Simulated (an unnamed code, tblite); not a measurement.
**The cluster Zn6H18O6: charged states by level of theory**

What does removing or adding an electron cost or gain for the cluster Zn6H18O6? Each charged state is run at several levels.

The runs use the unnamed code, Gaussian basis; as each input shows.

Levels to be run: charge +1 doublet, at the geometry of the singlet (PBE0-D4/def2-TZVP, PBE-D4/def2-TZVP, BLYP-D4/def2-TZVP); charge +1 doublet, relaxed (PBE0-D4/def2-TZVP, PBE-D4/def2-TZVP); charge -1 doublet, at the geometry of the singlet (PBE0-D4/def2-TZVP, PBE-D4/def2-TZVP, BLYP-D4/def2-TZVP); the starting singlet's energies come from earlier runs.

## (1) The relaxed structure

The singlet was relaxed beforehand with PBE-D4/def2-SVP.

30 atoms, charge 0, spin multiplicity 1.

Atoms are counted from 1 here; the program's logs count them from 0.

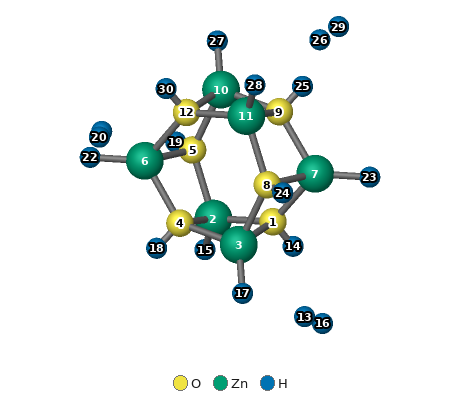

The structure; oxygen yellow, zinc teal, hydrogen blue; atoms are numbered from 1 in the order of the file.

## (2) Charge +1 doublet at the fixed geometry, PBE0-D4/def2-TZVP

Contents of in.yaml:

```yaml
crystal:
  periodic: [false, false, false]
  atoms:
    - {symbol: O, position_ang: [-0.018470, -1.857294, -0.836668]}
    - {symbol: Zn, position_ang: [-1.908226, -1.079240, -0.917917]}
    - {symbol: Zn, position_ang: [-0.013543, -2.175824, 1.258937]}
    - {symbol: O, position_ang: [-1.632888, -0.927112, 1.195457]}
    - {symbol: O, position_ang: [-1.621968, 0.944538, -0.829363]}
    - {symbol: Zn, position_ang: [-1.888018, 1.101656, 1.267849]}
    - {symbol: Zn, position_ang: [1.876652, -1.092131, -0.927507]}
    - {symbol: O, position_ang: [1.614058, -0.937401, 1.185981]}
    - {symbol: O, position_ang: [1.606684, 0.933954, -0.839291]}
    - {symbol: Zn, position_ang: [-0.003831, 2.192504, -0.921514]}
    - {symbol: Zn, position_ang: [1.887496, 1.089341, 1.255901]}
    - {symbol: O, position_ang: [0.001897, 1.880869, 1.192598]}
    - {symbol: H, position_ang: [0.065026, -4.723210, -0.365356]}
    - {symbol: H, position_ang: [-0.019645, -2.705625, -1.322625]}
    - {symbol: H, position_ang: [-3.084161, -1.749329, -1.687889]}
    - {symbol: H, position_ang: [0.090225, -5.071839, -1.052826]}
    - {symbol: H, position_ang: [-0.014897, -3.529902, 2.029614]}
    - {symbol: H, position_ang: [-2.353024, -1.339853, 1.709903]}
    - {symbol: H, position_ang: [-2.361815, 1.372643, -1.304233]}
    - {symbol: H, position_ang: [-4.100101, 2.334674, -0.382500]}
    - {symbol: H, position_ang: [-4.408942, 2.494343, -1.070948]}
    - {symbol: H, position_ang: [-3.057556, 1.782430, 2.039945]}
    - {symbol: H, position_ang: [3.041376, -1.771110, -1.706466]}
    - {symbol: H, position_ang: [2.333326, -1.355666, 1.697155]}
    - {symbol: H, position_ang: [2.342946, 1.354343, -1.326169]}
    - {symbol: H, position_ang: [4.119008, 2.315630, -0.373463]}
    - {symbol: H, position_ang: [-0.002771, 3.544645, -1.693989]}
    - {symbol: H, position_ang: [3.064639, 1.760971, 2.024500]}
    - {symbol: H, position_ang: [4.430769, 2.479355, -1.059523]}
    - {symbol: H, position_ang: [0.006256, 2.711741, 1.705607]}
basis:
  gaussian: {orbitals: def2-TZVP, fitting: {mean_field: def2-universal-jkfit}}
total_charge: 1
magnetization: {spin_polarized: true, initial_magnetization: 1}
hamiltonian: {xc: pbe0, dispersion: d4}
scf: {omitted_lower_state_checks: [starts]}
output: {orbitals: {seedname: orbitals}}
```

Started as:

```bash
$ dft run in.yaml --threads 2 --pin off --events-out ev --progress --plain --max-ram 32768MiB --backend cuda --devices 0, --max-vram 18GiB
```

Log, shortened:

```text
Functional definition: PBE0
  name "PBE0"
  cite "Adamo & Barone, J. Chem. Phys. 110, 6158 (1999) doi:10.1063/1.478522"
  cite "Perdew, Burke & Ernzerhof, Phys. Rev. Lett. 77, 3865 (1996) doi:10.1103/PhysRevLett.77.3865"
  parent pbe
[...]
2370 factors; integrals over basis functions are off by at most 8.7e-1 eV
[...]
mean field -303042.63656659 eV, -11136.6114841454 hartree, gradient 8.9e-6 eV, S^2 0.758159; 0 other end points of the search recorded, 0 dependent functions left out
reference -303042.63664231 eV, -11136.6114869281 hartree; 123, 122 occupied and 459, 460 virtual orbitals, 2370 factors
Total energy: -303043.62916414 eV, -11136.6479614329 hartree
Checks for a lower state left out: starts
```

Wall time 16 s (1 × H100 (card shared with other runs) with 2 threads of AMD EPYC 7R13, shared host); peak host memory 1.2 GiB.

HOMO -11.16 eV, LUMO -10.54 eV (over both spins); ⟨S²⟩ 0.758 (pure: 0.75).

## (3) Charge +1 doublet at the fixed geometry, PBE-D4/def2-TZVP

start.molden holds the orbitals of an earlier run on this state, given as this run's starting guess.

Edit in.yaml of step 2 so:

```diff
@@ -34,6 +34,6 @@
 basis:
-  gaussian: {orbitals: def2-TZVP, fitting: {mean_field: def2-universal-jkfit}}
+  gaussian: {orbitals: def2-TZVP, fitting: {mean_field: def2-universal-jkfit}, initial_orbitals: start.molden}
 total_charge: 1
 magnetization: {spin_polarized: true, initial_magnetization: 1}
-hamiltonian: {xc: pbe0, dispersion: d4}
+hamiltonian: {xc: pbe, dispersion: d4}
 scf: {omitted_lower_state_checks: [starts]}
```

Same command.

Log, shortened:

```text
Functional definition: PBE
  name "PBE"
  cite "Perdew, Burke & Ernzerhof, Phys. Rev. Lett. 77, 3865 (1996) doi:10.1103/PhysRevLett.77.3865"
  parent pbe
[...]
2370 factors; integrals over basis functions are off by at most 8.7e-1 eV
[...]
mean field -303039.81717195 eV, -11136.5078733036 hartree, gradient 2.2e-5 eV, S^2 0.752780; 0 other end points of the search recorded, 0 dependent functions left out
reference -303039.81727395 eV, -11136.5078770521 hartree; 123, 122 occupied and 459, 460 virtual orbitals, 2370 factors
Total energy: -303040.94155866 eV, -11136.5491937530 hartree
Checks for a lower state left out: starts
```

It took 13 s on 1 × H100 (card shared with other runs) with 2 threads of AMD EPYC 7R13, shared host; peak host memory 1.1 GiB.

HOMO -10.14 eV, LUMO -10.32 eV (over both spins; with the spin held, an empty level of the minority spin lies below the top filled one); ⟨S²⟩ 0.753 (pure: 0.75).

## (4) Charge +1 doublet at the fixed geometry, BLYP-D4/def2-TZVP

Edit in.yaml of step 3 so:

```diff
@@ -37,3 +37,3 @@
 magnetization: {spin_polarized: true, initial_magnetization: 1}
-hamiltonian: {xc: pbe, dispersion: d4}
+hamiltonian: {xc: {name: BLYP}, dispersion: d4}
 scf: {omitted_lower_state_checks: [starts]}
```

Same command.

Log, shortened:

```text
Functional definition: BLYP
  name "BLYP"
  cite "Becke, Phys. Rev. A 38, 3098 (1988) doi:10.1103/PhysRevA.38.3098"
  cite "Lee, Yang & Parr, Phys. Rev. B 37, 785 (1988) doi:10.1103/PhysRevB.37.785"
[...]
2370 factors; integrals over basis functions are off by at most 8.7e-1 eV
[...]
mean field -303108.11911406 eV, -11139.0179233794 hartree, gradient 1.5e-5 eV, S^2 0.753660; 0 other end points of the search recorded, 0 dependent functions left out
reference -303108.11982814 eV, -11139.0179496215 hartree; 123, 122 occupied and 459, 460 virtual orbitals, 2370 factors
Total energy: -303110.42162359 eV, -11139.1025390438 hartree
Checks for a lower state left out: starts
```

Wall time 12 s (1 × H100 (card shared with other runs) with 2 threads of AMD EPYC 7R13, shared host); peak host memory 1.1 GiB.

HOMO -10.04 eV, LUMO -10.22 eV (over both spins; with the spin held, an empty level of the minority spin lies below the top filled one); ⟨S²⟩ 0.754 (pure: 0.75).

## (5) Vertical ionisation energy

Charged state less starting state, singlet to doublet; the starting state's energies are those of its earlier runs.

```tsv
level	vertical ionisation energy (eV)	time
PBE-D4/def2-TZVP	+8.54	22 s
BLYP-D4/def2-TZVP	+8.50	20 s
PBE0-D4/def2-TZVP	+9.27	26 s
```

Times add the two runs; a level without a time comes out of a correlated run.

Beside −ε(HOMO) of the starting state:

```tsv
level	−ε(HOMO) (eV)	by difference (eV)	mismatch (eV)
PBE-D4/def2-TZVP	6.61	8.54	-1.93
BLYP-D4/def2-TZVP	6.51	8.50	-1.98
PBE0-D4/def2-TZVP	7.87	9.27	-1.40
```

## (6) Relaxing the charge +1 doublet

Edit in.yaml of step 4 so:

```diff
@@ -34,7 +34,8 @@
 basis:
-  gaussian: {orbitals: def2-TZVP, fitting: {mean_field: def2-universal-jkfit}, initial_orbitals: start.molden}
+  gaussian: {orbitals: def2-SVP}
 total_charge: 1
 magnetization: {spin_polarized: true, initial_magnetization: 1}
-hamiltonian: {xc: {name: BLYP}, dispersion: d4}
-scf: {omitted_lower_state_checks: [starts]}
+hamiltonian: {xc: pbe, dispersion: d4}
+scf: {lower_state_search: "off"}
 output: {orbitals: {seedname: orbitals}}
+relax: {f_tol: 0.03, max_steps: 70}
```

The command is unchanged.

Log:

```text
Functional definition: PBE
  name "PBE"
  cite "Perdew, Burke & Ernzerhof, Phys. Rev. Lett. 77, 3865 (1996) doi:10.1103/PhysRevLett.77.3865"
  parent pbe
  parameter kappa = 0.804
  parameter beta = 0.06672455060314922
  exchange = pbe_x(kappa = kappa, mu = beta*pi^2/3)
  correlation = pbe_c(beta = beta)
these checks for a lower state are left out or cut short: stability, starts, cluster_reference, orbital_swaps, neighbouring_geometries, increment
4050 factors; their error is unknown
mean field evaluation 1: about -302927.8577 eV, gradient 1.3e2 eV
mean field evaluation 2: about -302656.4210 eV, gradient 2.9e2 eV
mean field evaluation 4: about -302978.6108 eV, gradient 3.2e1 eV
mean field evaluation 8: about -302980.6960 eV, gradient 1.3e1 eV
mean field evaluation 16: about -302982.7891 eV, gradient 8.9e-1 eV
mean field -302982.62705179 eV, -11134.4061751524 hartree, gradient 2.5e-6 eV, S^2 0.752534; 0 other end points of the search recorded, 0 dependent functions left out
the calculation of the forces begins
reference -302982.62714920 eV, -11134.4061787321 hartree; 123, 122 occupied and 237, 238 virtual orbitals, 4050 factors
relax step   1: F+E_penalty+E_count = -302983.75133649 eV  Δ(F+E_penalty+E_count) = +0.000e0 eV  max|allowed force component| = 4.787e-1 eV/Å  Δτ_max = 0.0000 Å  (58 SCF iters, accepted)
these checks for a lower state are left out or cut short: stability, starts, cluster_reference, orbital_swaps, neighbouring_geometries, increment
4050 factors; their error is unknown
mean field -302982.67458738 eV, -11134.4079220534 hartree, gradient 3.4e-6 eV, S^2 0.752611; 0 other end points of the search recorded, 0 dependent functions left out
the calculation of the forces begins
reference -302982.67468461 eV, -11134.4079256263 hartree; 123, 122 occupied and 237, 238 virtual orbitals, 4050 factors
relax step   2: F+E_penalty+E_count = -302983.79834548 eV  Δ(F+E_penalty+E_count) = -4.701e-2 eV  max|allowed force component| = 2.821e-1 eV/Å  Δτ_max = 0.1404 Å  (27 SCF iters, accepted)
these checks for a lower state are left out or cut short: stability, starts, cluster_reference, orbital_swaps, neighbouring_geometries, increment
4050 factors; their error is unknown
mean field evaluation 32: about -302982.8453 eV, gradient 2.3e0 eV
mean field -302982.69812667 eV, -11134.4087871062 hartree, gradient 4.0e-6 eV, S^2 0.752713; 0 other end points of the search recorded, 0 dependent functions left out
the calculation of the forces begins
reference -302982.69822367 eV, -11134.4087906708 hartree; 123, 122 occupied and 237, 238 virtual orbitals, 4050 factors
relax step   3: F+E_penalty+E_count = -302983.82375846 eV  Δ(F+E_penalty+E_count) = -2.541e-2 eV  max|allowed force component| = 8.202e-2 eV/Å  Δτ_max = 0.1950 Å  (26 SCF iters, accepted)
these checks for a lower state are left out or cut short: stability, starts, cluster_reference, orbital_swaps, neighbouring_geometries, increment
4050 factors; their error is unknown
mean field -302982.70857815 eV, -11134.4091711909 hartree, gradient 3.5e-6 eV, S^2 0.752776; 0 other end points of the search recorded, 0 dependent functions left out
the calculation of the forces begins
reference -302982.70867471 eV, -11134.4091747395 hartree; 123, 122 occupied and 237, 238 virtual orbitals, 4050 factors
relax step   4: F+E_penalty+E_count = -302983.83354958 eV  Δ(F+E_penalty+E_count) = -9.791e-3 eV  max|allowed force component| = 3.589e-1 eV/Å  Δτ_max = 0.1947 Å  (26 SCF iters, accepted)
these checks for a lower state are left out or cut short: stability, starts, cluster_reference, orbital_swaps, neighbouring_geometries, increment
4050 factors; their error is unknown
mean field -302982.71753966 eV, -11134.4095005205 hartree, gradient 2.4e-6 eV, S^2 0.752779; 0 other end points of the search recorded, 0 dependent functions left out
the calculation of the forces begins
reference -302982.71763587 eV, -11134.4095040562 hartree; 123, 122 occupied and 237, 238 virtual orbitals, 4050 factors
relax step   5: F+E_penalty+E_count = -302983.84212512 eV  Δ(F+E_penalty+E_count) = -8.576e-3 eV  max|allowed force component| = 4.181e-1 eV/Å  Δτ_max = 0.1632 Å  (26 SCF iters, accepted)
these checks for a lower state are left out or cut short: stability, starts, cluster_reference, orbital_swaps, neighbouring_geometries, increment
4050 factors; their error is unknown
mean field -302982.73235421 eV, -11134.4100449452 hartree, gradient 1.3e-6 eV, S^2 0.752768; 0 other end points of the search recorded, 0 dependent functions left out
the calculation of the forces begins
reference -302982.73245047 eV, -11134.4100484827 hartree; 123, 122 occupied and 237, 238 virtual orbitals, 4050 factors
relax step   6: F+E_penalty+E_count = -302983.85641833 eV  Δ(F+E_penalty+E_count) = -1.429e-2 eV  max|allowed force component| = 2.525e-1 eV/Å  Δτ_max = 0.1280 Å  (26 SCF iters, accepted)
these checks for a lower state are left out or cut short: stability, starts, cluster_reference, orbital_swaps, neighbouring_geometries, increment
4050 factors; their error is unknown
mean field evaluation 64: about -302982.7486 eV, gradient 2.9e-4 eV
mean field -302982.74857941 eV, -11134.4106412103 hartree, gradient 2.6e-6 eV, S^2 0.752729; 0 other end points of the search recorded, 0 dependent functions left out
the calculation of the forces begins
reference -302982.74867565 eV, -11134.4106447470 hartree; 123, 122 occupied and 237, 238 virtual orbitals, 4050 factors
relax step   7: F+E_penalty+E_count = -302983.86981147 eV  Δ(F+E_penalty+E_count) = -1.339e-2 eV  max|allowed force component| = 4.812e-2 eV/Å  Δτ_max = 0.1950 Å  (26 SCF iters, accepted)
these checks for a lower state are left out or cut short: stability, starts, cluster_reference, orbital_swaps, neighbouring_geometries, increment
4050 factors; their error is unknown
mean field -302982.75694453 eV, -11134.4109486228 hartree, gradient 2.2e-6 eV, S^2 0.752707; 0 other end points of the search recorded, 0 dependent functions left out
the calculation of the forces begins
reference -302982.75704051 eV, -11134.4109521500 hartree; 123, 122 occupied and 237, 238 virtual orbitals, 4050 factors
relax step   8: F+E_penalty+E_count = -302983.87722858 eV  Δ(F+E_penalty+E_count) = -7.417e-3 eV  max|allowed force component| = 3.044e-1 eV/Å  Δτ_max = 0.1908 Å  (26 SCF iters, accepted)
these checks for a lower state are left out or cut short: stability, starts, cluster_reference, orbital_swaps, neighbouring_geometries, increment
4050 factors; their error is unknown
mean field -302982.76344043 eV, -11134.4111873426 hartree, gradient 1.4e-6 eV, S^2 0.752697; 0 other end points of the search recorded, 0 dependent functions left out
the calculation of the forces begins
reference -302982.76353633 eV, -11134.4111908670 hartree; 123, 122 occupied and 237, 238 virtual orbitals, 4050 factors
relax step   9: F+E_penalty+E_count = -302983.88350763 eV  Δ(F+E_penalty+E_count) = -6.279e-3 eV  max|allowed force component| = 2.487e-1 eV/Å  Δτ_max = 0.1619 Å  (26 SCF iters, accepted)
these checks for a lower state are left out or cut short: stability, starts, cluster_reference, orbital_swaps, neighbouring_geometries, increment
4050 factors; their error is unknown
mean field -302982.76941460 eV, -11134.4114068894 hartree, gradient 1.5e-6 eV, S^2 0.752701; 0 other end points of the search recorded, 0 dependent functions left out
the calculation of the forces begins
reference -302982.76951054 eV, -11134.4114104150 hartree; 123, 122 occupied and 237, 238 virtual orbitals, 4050 factors
relax step  10: F+E_penalty+E_count = -302983.88741083 eV  Δ(F+E_penalty+E_count) = -3.903e-3 eV  max|allowed force component| = 1.657e-1 eV/Å  Δτ_max = 0.0980 Å  (27 SCF iters, accepted)
these checks for a lower state are left out or cut short: stability, starts, cluster_reference, orbital_swaps, neighbouring_geometries, increment
4050 factors; their error is unknown
mean field -302982.76965955 eV, -11134.4114158909 hartree, gradient 1.6e-6 eV, S^2 0.752704; 0 other end points of the search recorded, 0 dependent functions left out
the calculation of the forces begins
reference -302982.76975540 eV, -11134.4114194133 hartree; 123, 122 occupied and 237, 238 virtual orbitals, 4050 factors
relax step  11: F+E_penalty+E_count = -302983.88943095 eV  Δ(F+E_penalty+E_count) = -2.020e-3 eV  max|allowed force component| = 1.304e-1 eV/Å  Δτ_max = 0.1120 Å  (27 SCF iters, accepted)
these checks for a lower state are left out or cut short: stability, starts, cluster_reference, orbital_swaps, neighbouring_geometries, increment
4050 factors; their error is unknown
mean field evaluation 96: about -302982.9496 eV, gradient 3.1e-3 eV
mean field -302982.77369357 eV, -11134.4115641385 hartree, gradient 1.7e-6 eV, S^2 0.752714; 0 other end points of the search recorded, 0 dependent functions left out
the calculation of the forces begins
reference -302982.77378960 eV, -11134.4115676678 hartree; 123, 122 occupied and 237, 238 virtual orbitals, 4050 factors
relax step  12: F+E_penalty+E_count = -302983.89132655 eV  Δ(F+E_penalty+E_count) = -1.896e-3 eV  max|allowed force component| = 8.535e-2 eV/Å  Δτ_max = 0.0863 Å  (27 SCF iters, accepted)
these checks for a lower state are left out or cut short: stability, starts, cluster_reference, orbital_swaps, neighbouring_geometries, increment
4050 factors; their error is unknown
mean field -302982.77400060 eV, -11134.4115754217 hartree, gradient 2.8e-6 eV, S^2 0.752713; 0 other end points of the search recorded, 0 dependent functions left out
the calculation of the forces begins
reference -302982.77409662 eV, -11134.4115789503 hartree; 123, 122 occupied and 237, 238 virtual orbitals, 4050 factors
relax step  13: F+E_penalty+E_count = -302983.89138920 eV  Δ(F+E_penalty+E_count) = -6.265e-5 eV  max|allowed force component| = 2.895e-2 eV/Å  Δτ_max = 0.0278 Å  (21 SCF iters, accepted)
Total energy: -302983.89148522 eV, -11134.4526422240 hartree
Atom 0 at    -0.001647    -1.862198    -0.527903 Å, force    -0.000152    -0.005525    -0.001711 eV/Å
Atom 1 at    -1.898687    -1.093789    -0.622565 Å, force    -0.006881    -0.003061    -0.000387 eV/Å
Atom 2 at    -0.001214    -2.101275     1.553095 Å, force    -0.000430    -0.007415    -0.002008 eV/Å
Atom 3 at    -1.655381    -0.940838     1.501540 Å, force    -0.005422    -0.002043    -0.002154 eV/Å
Atom 4 at    -1.647270     0.937791    -0.547190 Å, force    -0.012665     0.003463     0.000844 eV/Å
Atom 5 at    -1.909284     1.097674     1.567673 Å, force    -0.000191     0.002198    -0.005047 eV/Å
Atom 6 at     1.896268    -1.095494    -0.623372 Å, force     0.006482    -0.003501    -0.000387 eV/Å
Atom 7 at     1.653924    -0.942432     1.500825 Å, force     0.005960    -0.002415    -0.001931 eV/Å
Atom 8 at     1.647128     0.936243    -0.547592 Å, force     0.014007     0.004228     0.000572 eV/Å
Atom 9 at     0.000543     2.092022    -0.598505 Å, force    -0.000121     0.012567    -0.007594 eV/Å
Atom 10 at     1.909929     1.095837     1.567387 Å, force     0.000155     0.002146    -0.005112 eV/Å
Atom 11 at     0.000672     1.862790     1.488294 Å, force    -0.000394     0.001080     0.002183 eV/Å
Atom 12 at    -0.014189    -4.503338    -1.576990 Å, force     0.000833     0.023942    -0.028946 eV/Å
Atom 13 at    -0.002298    -2.710015    -1.027389 Å, force     0.000439     0.000631     0.004489 eV/Å
Atom 14 at    -3.101132    -1.705952    -1.405436 Å, force     0.003799     0.000346     0.000579 eV/Å
Atom 15 at     0.005497    -4.122594    -2.247794 Å, force    -0.000585    -0.020400     0.027150 eV/Å
Atom 16 at    -0.002209    -3.455374     2.360839 Å, force     0.000012     0.003239     0.000497 eV/Å
Atom 17 at    -2.366257    -1.352976     2.033144 Å, force     0.000989     0.003254    -0.000556 eV/Å
Atom 18 at    -2.368927     1.354315    -1.070209 Å, force     0.000372     0.000764     0.012949 eV/Å
Atom 19 at    -3.934208     2.271298    -1.582780 Å, force     0.010963    -0.003990     0.009156 eV/Å
Atom 20 at    -3.643101     2.028699    -2.253408 Å, force    -0.004648    -0.000423    -0.013851 eV/Å
Atom 21 at    -3.105418     1.729488     2.340610 Å, force     0.001634    -0.001265     0.001541 eV/Å
Atom 22 at     3.097219    -1.709824    -1.406819 Å, force    -0.003734     0.000506     0.000459 eV/Å
Atom 23 at     2.364742    -1.355328     2.031921 Å, force    -0.001163     0.003175    -0.000440 eV/Å
Atom 24 at     2.369546     1.352478    -1.069810 Å, force    -0.000934     0.000136     0.012233 eV/Å
Atom 25 at     3.939115     2.267386    -1.572644 Å, force    -0.012010    -0.005126     0.006134 eV/Å
Atom 26 at     0.000640     3.445253    -1.411632 Å, force     0.000062    -0.003823     0.001356 eV/Å
Atom 27 at     3.107009     1.726674     2.339531 Å, force    -0.001606    -0.001264     0.001612 eV/Å
Atom 28 at     3.648341     2.033613    -2.246660 Å, force     0.005320     0.000565    -0.010591 eV/Å
Atom 29 at     0.001151     2.697967     1.999038 Å, force    -0.000090    -0.001987    -0.001037 eV/Å
Dipole moment:    -0.000538    -0.009158    -0.169636 e Å
Checks for a lower state left out: stability, starts, cluster_reference, orbital_swaps, neighbouring_geometries, increment
```

Wall time 78 s (1 × H100 (card shared with other runs) with 2 threads of AMD EPYC 7R13, shared host); peak host memory 1.1 GiB.

The steps of the relaxation:

```tsv
step	energy from step 1 (eV)	largest force component (eV/Å)
1	0.0000	0.4787
2	-0.0470	0.2821
3	-0.0724	0.0820
4	-0.0822	0.3589
5	-0.0908	0.4181
6	-0.1051	0.2525
7	-0.1185	0.0481
8	-0.1259	0.3044
9	-0.1322	0.2487
10	-0.1361	0.1657
11	-0.1381	0.1304
12	-0.1400	0.0854
13	-0.1401	0.0289
```

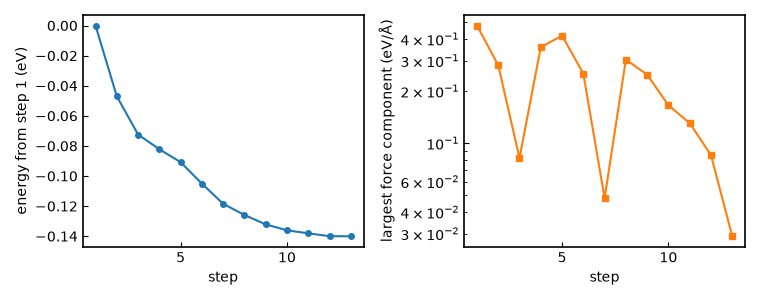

Energy and largest force along the relaxation.

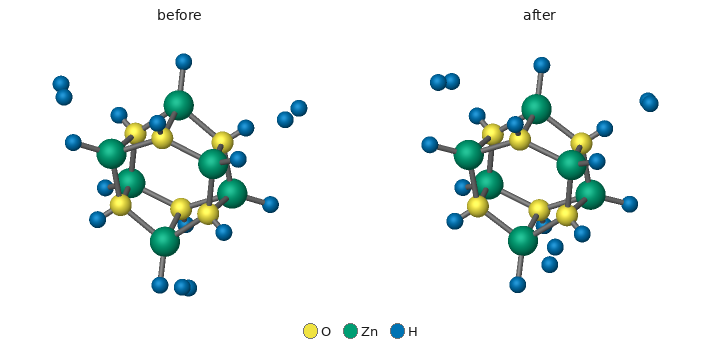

Before and after, at one scale.

Close pairs (by a distance rule), those that changed most:

```tsv
bond	before (Å)	after (Å)	change (Å)
Zn10–O12	2.137	2.099	-0.038
O9–Zn10	2.046	2.012	-0.033
O5–Zn10	2.046	2.013	-0.033
Zn3–O8	2.046	2.021	-0.025
O1–Zn3	2.120	2.095	-0.025
Zn3–O4	2.046	2.021	-0.025
Zn10–H27	1.557	1.579	+0.021
Zn3–H17	1.558	1.577	+0.019
```

(Part 1 of 2 ends here.)
